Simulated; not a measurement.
# GdIn: magnetic order against temperature

GdIn, cubic, space group Pm3̄m (No. 221), a = 3.830 Å. Classical Heisenberg spins (512 of them), simulated by Monte Carlo with exchange couplings computed with LDA with a Hubbard term (U − J = 6.0 eV on Gd, a chosen value on which the result depends).

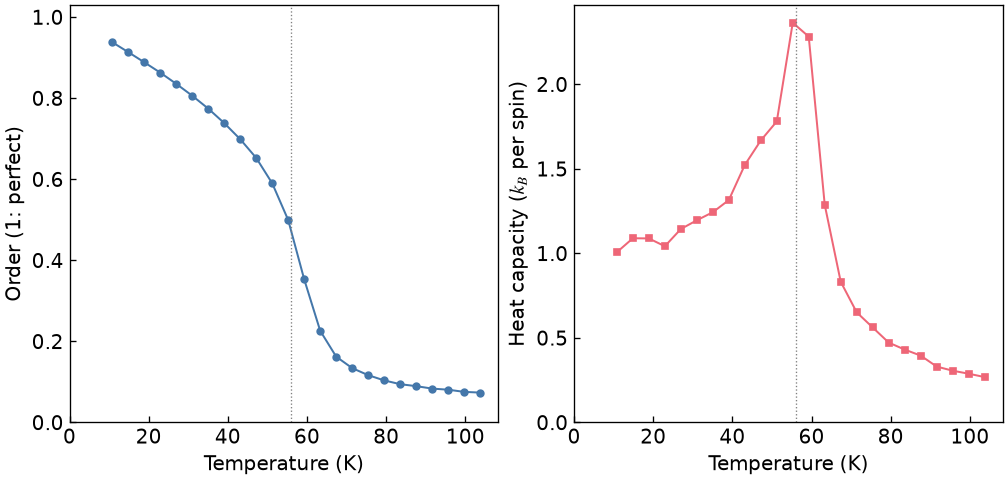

The heat capacity peaks near 56 K, where the antiferromagnetic order breaks down; the grid of temperatures makes this uncertain by some 4 K. Mean-field theory with the same couplings puts the transition at 91 K, about 60 % higher, because it leaves out the fluctuations of neighbouring spins. Couplings and temperature belong to the order that was computed; the real material may order differently. Above the peak a little order remains because the simulated piece of crystal is finite, and the scatter of the points is statistical. Towards low temperature the heat capacity tends to one k_B per spin, not to zero: the spins are classical vectors.

Measured cost: 6.6 min on 4 threads of Arm Neoverse V2, shared host (SCF, exchange couplings and bands, from a saved state, LDA+U, spin-polarised, GdIn, 4 atoms, k-mesh 10×10×5, cutoff 420 eV). The earlier runs whose files it reads are not counted.
